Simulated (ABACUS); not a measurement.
Run report: BaTe, band-structure run (part 1 of 2)

The run: band-structure run of BaTe (Fm-3m, 2 atoms in the cell). Method and program: Kohn-Sham DFT of a periodic cell, r2SCAN, SG15 ONCV 1.2 PBE, no spin polarisation (ABACUS 3.10.1).

The structure derives from an entry of the Crystallography Open Database. It belongs to a series of runs on one base structure; here: bands on the converged density.

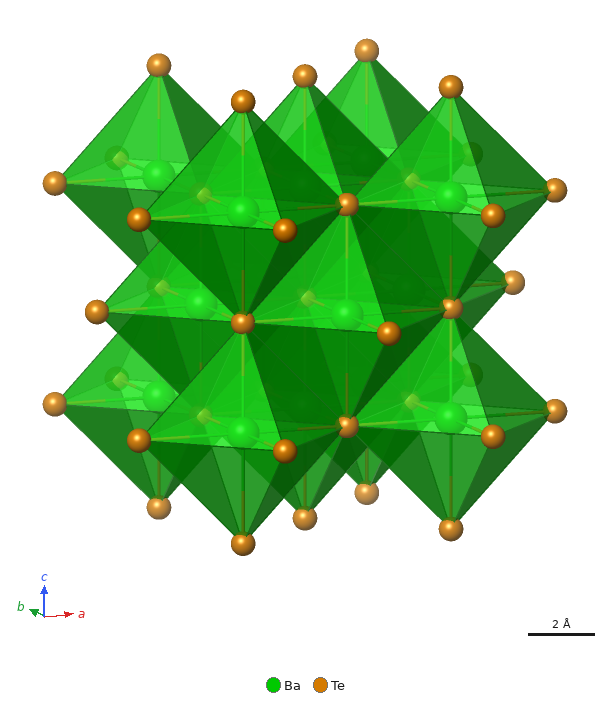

**Figure 1.** The structure as given in the input (polyhedral view of the cell 4 times as large as that of the calculation, set on its symmetry axes, seen slightly off an axis; polyhedra are completed across the faces of the cell). An atom can appear more than once, as a periodic image.

**Input**
```
INPUT_PARAMETERS
suffix              BaTe
calculation         nscf
basis_type          pw
pseudo_dir          ./
symmetry            -1
dft_functional      MGGA_X_R2SCAN+MGGA_C_R2SCAN
ecutwfc             96.0
pseudo_rcut         7
nspin               1
nbands              23
ks_solver           dav
smearing_method     fd
smearing_sigma      0.00367493
scf_thr             1e-08
scf_nmax            100
mixing_type         broyden
mixing_beta         0.7
mixing_tau          1
init_chg            file
pw_diag_thr         1e-07
out_band            1
kpar                4
```

**File STRU**
```
ATOMIC_SPECIES
Ba 137.3270 Ba_ONCV_PBE-1.2.upf
Te 127.6000 Te_ONCV_PBE-1.2.upf

LATTICE_CONSTANT
1.8897261246

LATTICE_VECTORS
0.0000000000 3.4100000000 3.4100000000
3.4100000000 0.0000000000 3.4100000000
3.4100000000 3.4100000000 0.0000000000

ATOMIC_POSITIONS
Direct

Ba
0.0
1
0.0000000000 0.0000000000 0.0000000000 1 1 1

Te
0.0
1
0.5000000000 0.5000000000 0.5000000000 1 1 1
```

**File KPT**
```
K_POINTS
12
Line
0.00000000 0.00000000 0.00000000 10 // G
0.50000000 0.00000000 0.50000000 10 // X
0.50000000 0.25000000 0.75000000 10 // W
0.37500000 0.37500000 0.75000000 10 // K
0.00000000 0.00000000 0.00000000 10 // G
0.50000000 0.50000000 0.50000000 10 // L
0.62500000 0.25000000 0.62500000 10 // U
0.50000000 0.25000000 0.75000000 10 // W
0.50000000 0.50000000 0.50000000 10 // L
0.37500000 0.37500000 0.75000000 1 // K
0.62500000 0.25000000 0.62500000 10 // U
0.50000000 0.00000000 0.50000000 1 // X
```

Run on 4 threads of Intel Xeon @ 2.50GHz (Skylake/Cascade Lake), 32 GiB of memory available, shared host.

Run as:
```bash
OMP_NUM_THREADS=1 mpirun -np 4 abacus > log
```

**What the program printed**
```
ABACUS v3.10.1

               Atomic-orbital Based Ab-initio Computation at UStc

 ------------------------------------------------------------------------------------

 READING GENERAL INFORMATION
                           global_out_dir = OUT.BaTe/
                           global_in_card = INPUT
                               pseudo_dir = ./
                              orbital_dir =
                                    DSIZE = 4
                                    GSIZE = 1

 READING UNITCELL INFORMATION
                                    ntype = 2
                  lattice constant (Bohr) = 1.88973
              lattice constant (Angstrom) = 1

 READING ATOM TYPE 1
                               atom label = Ba
                      L=0, number of zeta = 1
                      L=1, number of zeta = 1
                      L=2, number of zeta = 1
             number of atom for this type = 1

 READING ATOM TYPE 2
                               atom label = Te
                      L=0, number of zeta = 1
                      L=1, number of zeta = 1
                      L=2, number of zeta = 1
             number of atom for this type = 1

                        TOTAL ATOM NUMBER = 2
DIRECT COORDINATES
    atom                   x                   y                   z     mag                  vx                  vy                  vz
taud_Ba1            0.0000000000        0.0000000000        0.0000000000  0.0000        0.0000000000        0.0000000000        0.0000000000
taud_Te1            0.5000000000        0.5000000000        0.5000000000  0.0000        0.0000000000        0.0000000000        0.0000000000

                          Volume (Bohr^3) = 535.168
                             Volume (A^3) = 79.3035

 Lattice vectors: (Cartesian coordinate: in unit of a_0)
                   +0               +3.41               +3.41
                +3.41                  +0               +3.41
                +3.41               +3.41                  +0
 Reciprocal vectors: (Cartesian coordinate: in unit of 2 pi/a_0)
            -0.146628           +0.146628           +0.146628
            +0.146628           -0.146628           +0.146628
            +0.146628           +0.146628           -0.146628
 The esolver type has been set to : ksdft_pw

                PAO radial cut off (Bohr) = 7

 Read in pseudopotential file is Ba_ONCV_PBE-1.2.upf
                     pseudopotential type = NC
          exchange-correlation functional = PBE
                 nonlocal core correction = 0
                        valence electrons = 10
                                     lmax = 3
                           number of zeta = 0
                     number of projectors = 8
                           L of projector = 0
                           L of projector = 0
                           L of projector = 1
                           L of projector = 1
                           L of projector = 2
                           L of projector = 2
                           L of projector = 3
                           L of projector = 3
 XC functional updated to : MGGA_X_R2SCAN+MGGA_C_R2SCAN
          exchange-correlation functional = MGGA_X_R2SCAN+MGGA_C_R2SCAN
                PAO radial cut off (Bohr) = 7

 Read in pseudopotential file is Te_ONCV_PBE-1.2.upf
                     pseudopotential type = NC
          exchange-correlation functional = PBE
                 nonlocal core correction = 0
                        valence electrons = 16
                                     lmax = 2
                           number of zeta = 0
                     number of projectors = 6
                           L of projector = 0
                           L of projector = 0
                           L of projector = 1
                           L of projector = 1
                           L of projector = 2
                           L of projector = 2
 XC functional updated to : MGGA_X_R2SCAN+MGGA_C_R2SCAN
          exchange-correlation functional = MGGA_X_R2SCAN+MGGA_C_R2SCAN
     initial pseudo atomic orbital number = 0

 SETUP THE ELECTRONS NUMBER
            electron number of element Ba = 10
      total electron number of element Ba = 10
            electron number of element Te = 16
      total electron number of element Te = 16
            AUTOSET number of electrons:  = 26
                           occupied bands = 13
                                   NBANDS = 23
                                   NLOCAL = 18

%%%%%%%%%%%%%%%%%%%%%%%%%%%%%%%%%%%%%%%%%%%%%%%%%%%%%%%%%%%%%%%%%%%%%%%%%%%%%%%%%%%%%%%%%%%%%%%%%%%%%%%%%%
 Warning: the number of valence electrons in pseudopotential > 2 for Ba: [Xe] 6s2
 Warning: the number of valence electrons in pseudopotential > 6 for Te: [Kr] 4d10 5s2 5p4
 Pseudopotentials with additional electrons can yield (more) accurate outcomes, but may be less efficient.
 If you're confident that your chosen pseudopotential is appropriate, you can safely ignore this warning.
%%%%%%%%%%%%%%%%%%%%%%%%%%%%%%%%%%%%%%%%%%%%%%%%%%%%%%%%%%%%%%%%%%%%%%%%%%%%%%%%%%%%%%%%%%%%%%%%%%%%%%%%%%

 SETUP THE PLANE WAVE BASIS
 energy cutoff for charge/potential (unit:Ry) = 384
            fft grid for charge/potential = [ 60, 60, 60 ]
                        fft grid division = [ 1, 1, 1 ]
        big fft grid for charge/potential = [ 60, 60, 60 ]
                                     nbxx = 216000
                                     nrxx = 216000

 SETUP PLANE WAVES FOR CHARGE/POTENTIAL
                    number of plane waves = 67937
                         number of sticks = 2209

 PARALLEL PW FOR CHARGE/POTENTIAL
     PROC   COLUMNS(POT)             PW
        1           2209          67937
 --------------- sum -------------------
        1           2209          67937
                            number of |g| = 541
                                  max |g| = 34.6574
                                  min |g| = 0

----------- Double Check Mixing Parameters Begin ------------
mixing_type: broyden
mixing_beta: 0.7
mixing_gg0: 1
mixing_gg0_min: 0.1
mixing_ndim: 8
----------- Double Check Mixing Parameters End ------------

 SETUP K-POINTS
                                    nspin = 1
                                   nkstot = 102
K-POINTS DIRECT COORDINATES
 KPOINTS    DIRECT_X    DIRECT_Y    DIRECT_Z  WEIGHT
       1  0.00000000  0.00000000  0.00000000  1.0000
       2  0.05000000  0.00000000  0.05000000  1.0000
       3  0.10000000  0.00000000  0.10000000  1.0000
       4  0.15000000  0.00000000  0.15000000  1.0000
       5  0.20000000  0.00000000  0.20000000  1.0000
       6  0.25000000  0.00000000  0.25000000  1.0000
       7  0.30000000  0.00000000  0.30000000  1.0000
       8  0.35000000  0.00000000  0.35000000  1.0000
       9  0.40000000  0.00000000  0.40000000  1.0000
      10  0.45000000  0.00000000  0.45000000  1.0000
      11  0.50000000  0.00000000  0.50000000  1.0000
      12  0.50000000  0.02500000  0.52500000  1.0000
      13  0.50000000  0.05000000  0.55000000  1.0000
      14  0.50000000  0.07500000  0.57500000  1.0000
      15  0.50000000  0.10000000  0.60000000  1.0000
      16  0.50000000  0.12500000  0.62500000  1.0000
      17  0.50000000  0.15000000  0.65000000  1.0000
      18  0.50000000  0.17500000  0.67500000  1.0000
      19  0.50000000  0.20000000  0.70000000  1.0000
      20  0.50000000  0.22500000  0.72500000  1.0000
      21  0.50000000  0.25000000  0.75000000  1.0000
      22  0.48750000  0.26250000  0.75000000  1.0000
      23  0.47500000  0.27500000  0.75000000  1.0000
      24  0.46250000  0.28750000  0.75000000  1.0000
      25  0.45000000  0.30000000  0.75000000  1.0000
      26  0.43750000  0.31250000  0.75000000  1.0000
      27  0.42500000  0.32500000  0.75000000  1.0000
      28  0.41250000  0.33750000  0.75000000  1.0000
      29  0.40000000  0.35000000  0.75000000  1.0000
      30  0.38750000  0.36250000  0.75000000  1.0000
[... 72 further k points ...]

           k-point number in this process = 26
       minimum distributed K point number = 25

[... K-POINTS CARTESIAN COORDINATES: 26 rows ...]

[... K-POINTS DIRECT COORDINATES: 26 rows ...]

 SETUP PLANE WAVES FOR WAVE FUNCTIONS
     energy cutoff for wavefunc (unit:Ry) = 96
              fft grid for wave functions = [ 60, 60, 60 ]
                    number of plane waves = 9841
                         number of sticks = 595

 PARALLEL PW FOR WAVE FUNCTIONS
     PROC   COLUMNS(POT)             PW
        1            595           9841
 --------------- sum -------------------
        1            595           9841

 SETUP NONLOCAL PSEUDOPOTENTIALS IN PLANE WAVE BASIS
 Ba non-local projectors:
 projector 1 L=0
 projector 2 L=0
 projector 3 L=1
 projector 4 L=1
 projector 5 L=2
 projector 6 L=2
 projector 7 L=3
 projector 8 L=3
 Te non-local projectors:
 projector 1 L=0
 projector 2 L=0
 projector 3 L=1
 projector 4 L=1
 projector 5 L=2
 projector 6 L=2
      TOTAL NUMBER OF NONLOCAL PROJECTORS = 50

 Init Non-Local PseudoPotential table :
 Init Non-Local-Pseudopotential done.

                                     npwx = 8520

 -------------------------------------------
 NONSELF-CONSISTENT
 -------------------------------------------
                                 init_chg = file
 try to read charge from file
 Read in the charge density: OUT.BaTe//BaTe-CHARGE-DENSITY.restart
 try to read kinetic energy density from file
 Read in the kinetic energy density: OUT.BaTe//BaTe-TAU-DENSITY.restart
```
